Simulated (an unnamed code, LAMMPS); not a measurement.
# Static equation of state of glassy CaAl2SiO6 (120 atoms)

Density of this cell: 2.93 g/cm³. The cell holds 120 atoms: 24 Al, 12 Ca, 72 O and 12 Si. Cell: a = 11.322 Å, b = 11.474 Å, c = 11.421 Å, α = 91.3°, β = 88.9°, γ = 87.0°. The starting structure: 120 atoms (24 Al, 12 Ca, 72 O, 12 Si) placed at random at 2.9 g/cm³, melted at 4500 K for 20 ps at fixed volume with the Morse and Coulomb pair potential with partial charges (Pedone, Malavasi, Menziani, Cormack and Segre, J. Phys. Chem. B 110, 11780 (2006)). Quenched from 4500 K to 300 K at 20 K/ps and fixed volume, held 20 ps at zero pressure.

Calculated with the unnamed code: Kohn-Sham DFT, PBE, PAW (set soft_2), plane waves; cutoff 420 eV, Γ point, gaussian smearing of 0.025 eV. Cell and atoms were relaxed first, to V0 = 12.341 Å³ an atom at a residual P0 = -0.007 GPa. The cell was then scaled evenly, and the atoms were relaxed at each volume.

| volume (Å³/atom) | pressure (GPa) |
| --- | --- |
| 11.107 | ? |
| 11.600 | 4.647 |
| 11.971 | 1.947 |
| 12.711 | -2.164 |
| 13.081 | -2.768 |

Task: Fit the third-order Birch–Murnaghan equation to the rows given and extrapolate to the withheld row.

**Working.**

Take the Eulerian strain f = ½[(V0/V)^(2/3) − 1] and the normalised pressure F = (P − P0) / [3f(1 + 2f)^(5/2)]. The third-order Birch–Murnaghan equation is then the line F = B0 + (3/2)B0(B′ − 4) f, so u = f and v = F.

```
      u = f  v = F (GPa)
  0.0210564      66.4526
  0.0102569      60.3442
-0.00975658      77.4368
 -0.0190506      53.2351
```

With n = 4: mean u = 6.2652e-4, mean v = 64.3672, Σ(u − ū)² = 0.0010051, Σ(u − ū)(v − v̄) = 0.087207. Slope b = 0.087207 / 0.0010051 = 86.762; intercept a = v̄ − b ū = 64.313.

So B0 = a = 64.3 GPa and B′ = 4 + 2b/(3a) = 4.90. At the withheld volume f = 0.03638, F = a + b f = 67.47 GPa, and P = P0 + 3f(1 + 2f)^(5/2) F.

Prediction at 11.107: 8.771 GPa. The run gave 8.906 GPa, so the fit is low by 0.14 GPa (1.5 % of the value).

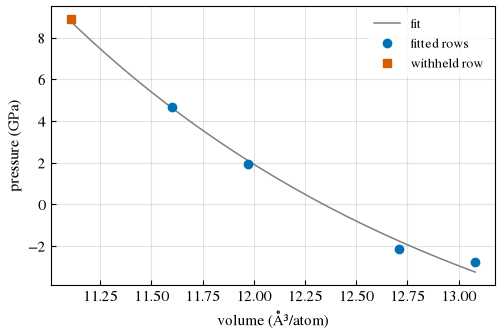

The fit, the rows that it rests on and the withheld row.

The series isn't one smooth equation of state: even a line fitted to all rows, the withheld one included, misses F by up to 18.1 %, the count of bonds changes along the series, an atom moves over 0.5 Å in some relaxation and a scaled cell ends below the relaxed one in energy. B0 and B′ are then only the numbers of this fit, not moduli of the material. Among the rows given, the largest miss of the fit is at 13.081, by 0.49 GPa (4.2 % of the range of the table).

Limits: Static cells at zero temperature; the cell shape is held. The program notes that the SCF threshold of these relaxations is loose for the stress. The quench rate of 20 K/ps is many orders above laboratory rates, so the cell is likely richer in defects and strain than a real sample. The network of bonds at the start is that of the classical potential that made the cell, and needn't be the one that DFT or experiment would give. Only the Γ point is sampled, in a cell whose shortest periodic width is 11 Å.

Measured cost of this study's runs, whether or not they are used above (unnamed code, PBE, CaAl2SiO6, 120 atoms, k-mesh 1×1×1, cutoff 420 eV), all on 4 threads of Intel Xeon 6975P-C (Granite Rapids), shared host:

| run | runs | wall time |
| --- | --- | --- |
| SCF and DOS | 1 | 15 s |
| relaxation of atoms | 5 | 95 s to 3.5 min each |

[Logs are printed without paths, hosts, clocks, repeated set-up lines and the standing remarks that a program may print on its own settings, such as how far it seeks lower states.]

[Hosts, paths, dates, database ids (printed as entryN), source tags and the programs' standing remarks are cut or masked in the printed files.]
